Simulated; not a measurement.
# ClH₄OSi₂ radical: a spread of methods and bases, part 2 of 2

Gaussian basis; the settings change from run to run.

**7. B2PLYP/aug-cc-pVDZ**

Set apart from the defaults: atoms shaken by 0.03 Å.

File in.yaml:

```yaml
crystal:
  periodic: [false, false, false]
  atoms:
    - {symbol: O, position_ang: [-0.284785, 0.376795, -1.978210]}
    - {symbol: Si, position_ang: [-0.369655, -0.776444, -0.718891]}
    - {symbol: Si, position_ang: [-0.086961, 0.500132, 1.266072]}
    - {symbol: Cl, position_ang: [1.010860, -2.211161, -0.834127]}
    - {symbol: H, position_ang: [-0.071123, -0.080564, -2.846084]}
    - {symbol: H, position_ang: [-1.112375, 1.532382, 1.389155]}
    - {symbol: H, position_ang: [1.285305, 1.103657, 1.291336]}
    - {symbol: H, position_ang: [-0.232332, -0.492737, 2.382907]}
basis:
  gaussian: {orbitals: aug-cc-pVDZ}
magnetization: {spin_polarized: true, initial_magnetization: 1}
hamiltonian: {xc: {name: B2PLYP}}
output: {forces: true}
```

Started as:

```
$ dft run in.yaml --threads 4 --pin off --events-out ev --progress --plain --max-ram 10444MiB
```

Standard output, cut to the lines that bear on the results:

```text
Functional definition: B2PLYP
  name "B2PLYP"
  cite "Grimme, J. Chem. Phys. 124, 034108 (2006) doi:10.1063/1.2148954"
  cite "Becke, Phys. Rev. A 38, 3098 (1988) doi:10.1103/PhysRevA.38.3098"
  cite "Lee, Yang & Parr, Phys. Rev. B 37, 785 (1988) doi:10.1103/PhysRevB.37.785"
[...]
1377 factors; integrals over basis functions are off by at most 8.3e-4 eV
[...]
mean field -30374.13498683 eV, -1116.2288724380 hartree, gradient 3.6e-6 eV, S^2 0.755034; 0 other end points of the search recorded, 0 dependent functions left out
16 core orbitals not correlated: weight in the atoms' cores, before any rotation towards them, 1.000 or more for the frozen orbitals, at most 0.000 for the correlated occupied ones
reference -30374.13519359 eV, -1116.2288800362 hartree; 13, 12 occupied and 111, 112 virtual orbitals, 1377 factors
second order -18.23855946 eV of doubles, -0.00000000 eV of singles
[...]
Total energy: -30379.05960465 eV, -1116.4098488046 hartree
Atom 0 at    -0.284785     0.376795    -1.978210 Å, force     0.605317    -1.167555    -1.538869 eV/Å
Atom 1 at    -0.369655    -0.776444    -0.718891 Å, force    -2.039342     1.943447     0.550575 eV/Å
Atom 2 at    -0.086961     0.500132     1.266072 Å, force     0.503853    -0.664781     0.091809 eV/Å
Atom 3 at     1.010860    -2.211161    -0.834127 Å, force     1.756883    -1.629258    -0.284342 eV/Å
Atom 4 at    -0.071123    -0.080564    -2.846084 Å, force    -0.371973     0.968787     1.217688 eV/Å
Atom 5 at    -1.112375     1.532382     1.389155 Å, force    -0.383376     0.385943    -0.014329 eV/Å
Atom 6 at     1.285305     1.103657     1.291336 Å, force    -0.119190    -0.014917     0.035149 eV/Å
Atom 7 at    -0.232332    -0.492737     2.382907 Å, force     0.047828     0.178334    -0.057680 eV/Å
Dipole moment:    -0.020567    -0.031384    -0.097435 e Å
```

It took 12 s on 4 threads of Arm Neoverse V2, shared host; peak memory 0.84 GiB.

Largest force 2.870 eV/Å, dipole 0.50 D, ⟨S²⟩ 0.755.

**8. wB97X/6-31G***

File in.yaml:

```yaml
crystal:
  periodic: [false, false, false]
  atoms:
    - {symbol: O, position_ang: [-0.248436, 0.296907, -1.978513]}
    - {symbol: Si, position_ang: [-0.430888, -0.734942, -0.709379]}
    - {symbol: Si, position_ang: [-0.075238, 0.491466, 1.266605]}
    - {symbol: Cl, position_ang: [0.993682, -2.242208, -0.847539]}
    - {symbol: H, position_ang: [-0.083400, -0.074855, -2.848130]}
    - {symbol: H, position_ang: [-1.107766, 1.556440, 1.353834]}
    - {symbol: H, position_ang: [1.281567, 1.100513, 1.303964]}
    - {symbol: H, position_ang: [-0.237420, -0.450423, 2.403457]}
basis:
  gaussian: {orbitals: "6-31G*"}
magnetization: {spin_polarized: true, initial_magnetization: 1}
hamiltonian: {xc: {name: wB97X}}
output: {forces: true}
```

Launched as before.

Standard output, cut to the lines that bear on the results:

```text
Functional definition: wB97X
  name "wB97X"
  cite "Chai & Head-Gordon, J. Chem. Phys. 128, 084106 (2008) doi:10.1063/1.2834918"
  cite "Becke, J. Chem. Phys. 107, 8554 (1997) doi:10.1063/1.475007"
[...]
  # The coefficients of nought are those of the uniform gas.
[...]
      + exact_x_lr(omega)
[...]
      + integral(e_c_pw_opposite_spin*poly(b97_u_opposite, 1, cos1, cos2, cos3, cos4))
748 factors; integrals over basis functions are off by at most 1.0e-3 eV
233 factors; integrals over basis functions are off by at most 3.8e-6 eV
[...]
mean field -30388.68620178 eV, -1116.7636197241 hartree, gradient 6.2e-5 eV, S^2 0.753526; 0 other end points of the search recorded, 0 dependent functions left out
[...]
reference -30388.68617308 eV, -1116.7636186693 hartree; 29, 28 occupied and 51, 52 virtual orbitals, 748 factors
Total energy: -30388.68617308 eV, -1116.7636186693 hartree
Atom 0 at    -0.248436     0.296907    -1.978513 Å, force     0.048342     0.412871    -0.163236 eV/Å
Atom 1 at    -0.430888    -0.734942    -0.709379 Å, force    -0.213673    -0.124546     0.486542 eV/Å
Atom 2 at    -0.075238     0.491466     1.266605 Å, force    -0.023211    -0.050354    -0.098811 eV/Å
Atom 3 at     0.993682    -2.242208    -0.847539 Å, force     0.158461    -0.143392    -0.004670 eV/Å
Atom 4 at    -0.083400    -0.074855    -2.848130 Å, force     0.025183    -0.087362    -0.238016 eV/Å
Atom 5 at    -1.107766     1.556440     1.353834 Å, force     0.009165    -0.000621     0.008681 eV/Å
Atom 6 at     1.281567     1.100513     1.303964 Å, force    -0.014602    -0.016849    -0.001951 eV/Å
Atom 7 at    -0.237420    -0.450423     2.403457 Å, force     0.010335     0.010254     0.011460 eV/Å
Dipole moment:    -0.156207     0.139414    -0.145320 e Å
```

It took 4.6 s on 4 threads of Arm Neoverse V2, shared host; peak memory 0.33 GiB.

Largest force 0.546 eV/Å, dipole 1.22 D, ⟨S²⟩ 0.754.

**9. rPW86-PBE/cc-pVTZ**

Options: relativity set to none.

in.yaml: that of step 8 with these lines changed.

```diff
@@ -12,5 +12,4 @@
 basis:
-  gaussian: {orbitals: "6-31G*"}
+  gaussian: {orbitals: cc-pVTZ}
 magnetization: {spin_polarized: true, initial_magnetization: 1}
-hamiltonian: {xc: {name: wB97X}}
-output: {forces: true}
+hamiltonian: {xc: {name: rPW86-PBE}, pseudopotentials: {relativity: none}}
```

Same command.

Standard output:

```text
Functional definition: rPW86-PBE
  name "rPW86-PBE"
  cite "Murray, Lee & Langreth, J. Chem. Theory Comput. 5, 2754 (2009) doi:10.1021/ct900365q"
  cite "Perdew, Burke & Ernzerhof, Phys. Rev. Lett. 77, 3865 (1996) doi:10.1103/PhysRevLett.77.3865"
  parent pbe
  exchange = rpw86_x
  correlation = pbe_c
1230 factors; their error is unknown
mean field evaluation 1: about -30416.4473 eV, gradient 4.7e1 eV
mean field evaluation 2: about -30356.2571 eV, gradient 1.2e2 eV
mean field evaluation 4: about -30423.4861 eV, gradient 8.3e0 eV
mean field evaluation 8: about -30423.8486 eV, gradient 2.2e-1 eV
mean field evaluation 16: about -30423.7898 eV, gradient 2.6e-4 eV
mean field -30423.78976631 eV, -1118.0536519266 hartree, gradient 6.2e-5 eV, S^2 0.752712; 0 other end points of the search recorded, 0 dependent functions left out
reference -30423.78988073 eV, -1118.0536561313 hartree; 29, 28 occupied and 159, 160 virtual orbitals, 1230 factors
Total energy: -30423.78988073 eV, -1118.0536561313 hartree
```

Run time: 6 s. Hardware: 4 threads of Arm Neoverse V2, shared host; peak memory 0.36 GiB.

⟨S²⟩ 0.753.

**10. LC-wPBE/cc-pVTZ-DK**

Options: atoms shaken by 0.15 Å, density fitting with cc-pVTZ-jkfit, a point charge of 0.50 e beside it.

File in.yaml:

```yaml
crystal:
  periodic: [false, false, false]
  atoms:
    - {symbol: O, position_ang: [-0.120714, 0.304741, -2.145284]}
    - {symbol: Si, position_ang: [-0.299557, -0.914486, -0.761099]}
    - {symbol: Si, position_ang: [-0.292642, 0.230232, 1.293998]}
    - {symbol: Cl, position_ang: [1.317777, -2.251220, -0.699793]}
    - {symbol: H, position_ang: [0.048011, 0.041268, -3.035862]}
    - {symbol: H, position_ang: [-1.060812, 1.869926, 1.241029]}
    - {symbol: H, position_ang: [1.297388, 1.003585, 1.252922]}
    - {symbol: H, position_ang: [-0.377427, -0.523551, 2.744781]}
basis:
  gaussian: {orbitals: cc-pVTZ-DK, fitting: {mean_field: cc-pVTZ-jkfit}, point_charges: [{charge: 0.50, position_ang: [5.997, -0.461, 0.588]}]}
magnetization: {spin_polarized: true, initial_magnetization: 1}
hamiltonian: {xc: {name: LC-wPBE}}
output: {forces: true}
```

The command is unchanged.

Standard output, cut to the lines that bear on the results:

```text
Functional definition: LC-wPBE
  name "LC-wPBE"
  cite "Vydrov & Scuseria, J. Chem. Phys. 125, 234109 (2006) doi:10.1063/1.2409292"
  cite "Heyd & Scuseria, J. Chem. Phys. 120, 7274 (2004) doi:10.1063/1.1668634"
  cite "Ernzerhof & Perdew, J. Chem. Phys. 109, 3313 (1998) doi:10.1063/1.476928"
  cite "Perdew, Burke & Ernzerhof, Phys. Rev. Lett. 77, 3865 (1996) doi:10.1103/PhysRevLett.77.3865"
  parent pbe
[...]
562 factors; integrals over basis functions are off by at most 7.6e-1 eV
562 factors; integrals over basis functions are off by at most 2.8e-5 eV
[...]
mean field -30454.94138494 eV, -1119.1984527959 hartree, gradient 5.2e-5 eV, S^2 0.755873; 0 other end points of the search recorded, 0 dependent functions left out
[...]
reference -30454.94138495 eV, -1119.1984527961 hartree; 29, 28 occupied and 159, 160 virtual orbitals, 562 factors
Total energy: -30454.94138495 eV, -1119.1984527961 hartree
Relativity: scalar
Atom 0 at    -0.120714     0.304741    -2.145284 Å, force    -0.429202    -1.701641     4.087461 eV/Å
Atom 1 at    -0.299557    -0.914486    -0.761099 Å, force     0.380928     1.692452    -3.014845 eV/Å
Atom 2 at    -0.292642     0.230232     1.293998 Å, force     1.967533     4.189165     1.473022 eV/Å
Atom 3 at     1.317777    -2.251220    -0.699793 Å, force    -0.381742     0.478496    -0.042814 eV/Å
Atom 4 at     0.048011     0.041268    -3.035862 Å, force     0.141593    -0.705560    -0.607444 eV/Å
Atom 5 at    -1.060812     1.869926     1.241029 Å, force     0.778864    -3.185962     0.125263 eV/Å
Atom 6 at     1.297388     1.003585     1.252922 Å, force    -2.277078    -1.578368     0.116697 eV/Å
Atom 7 at    -0.377427    -0.523551     2.744781 Å, force    -0.152799     0.810114    -2.133185 eV/Å
Dipole moment:    -0.375858    -0.170144    -0.053387 e Å
```

Run time: 3.6 s. Hardware: 4 threads of Arm Neoverse V2, shared host; peak memory 0.45 GiB.

Largest force 4.857 eV/Å, dipole 2.00 D, ⟨S²⟩ 0.756.

**11. All runs side by side**

| level | charge | multiplicity | geometry | functions | energy (eV) | time |
| --- | --- | --- | --- | --- | --- | --- |
| B97/def2-TZVP | 0 | 2 | shaken | 166 | -30388.488 | 31 s |
| PBE-QIDH/cc-pVTZ-DK | 0 | 4 | shaken | 188 | -30437.092 | 13 s |
| r2SCAN0/aug-cc-pVDZ | 0 | 2 | relaxed | 140 | -30387.979 | 8 s |
| revPBE0/def2-mTZVPP | 0 | 2 | scaled | 125 | -30386.821 | 2 s |
| BLYP/def2-TZVPP | 0 | 2 | relaxed | 213 | -30457.794 | 12 s |
| B2PLYP/aug-cc-pVDZ | 0 | 2 | shaken | 140 | -30379.060 | 12 s |
| wB97X/6-31G* | 0 | 2 | relaxed | 80 | -30388.686 | 4.6 s |
| rPW86-PBE/cc-pVTZ | 0 | 2 | relaxed | 188 | -30423.790 | 6 s |
| LC-wPBE/cc-pVTZ-DK | 0 | 2 | shaken, point charge | 188 | -30454.941 | 3.6 s |

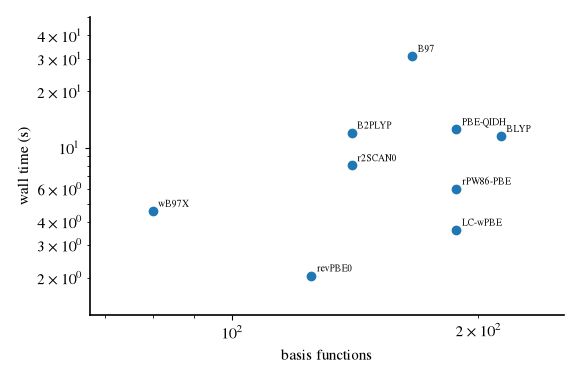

Wall time against the number of basis functions (shared host).

**12. Summary of results**

What follows sums up all 2 parts.

```
                                         quantity                     value
                                             runs                         9
                                         quickest  revPBE0/def2-mTZVPP, 2 s
                                          slowest       B97/def2-TZVP, 31 s
spread of total energies, same state and geometry                   69.8 eV
                  dipole, same state and geometry            0.92 to 1.22 D
```

**Reading.** Run time spans a factor of 15, from revPBE0/def2-mTZVPP to B97/def2-TZVP. The jobs differ in tasks and options as well as level. The totals spread over 70 eV; they can't be compared across methods or bases. Some of these runs are scalar-relativistic and others not, which shifts the totals of all-electron atoms past neon by several eV an atom and more; core potentials, where a basis has them, take the core out of the total altogether. At the PBE0-D4/def2-TZVP geometry and in the same state, the sound runs without point charges leave forces up to 1.14 eV/Å (r2SCAN0/aug-cc-pVDZ), against 2.9 eV/Å where the atoms were moved. At that geometry and state the dipole changes by 34 % between the lowest and highest value.
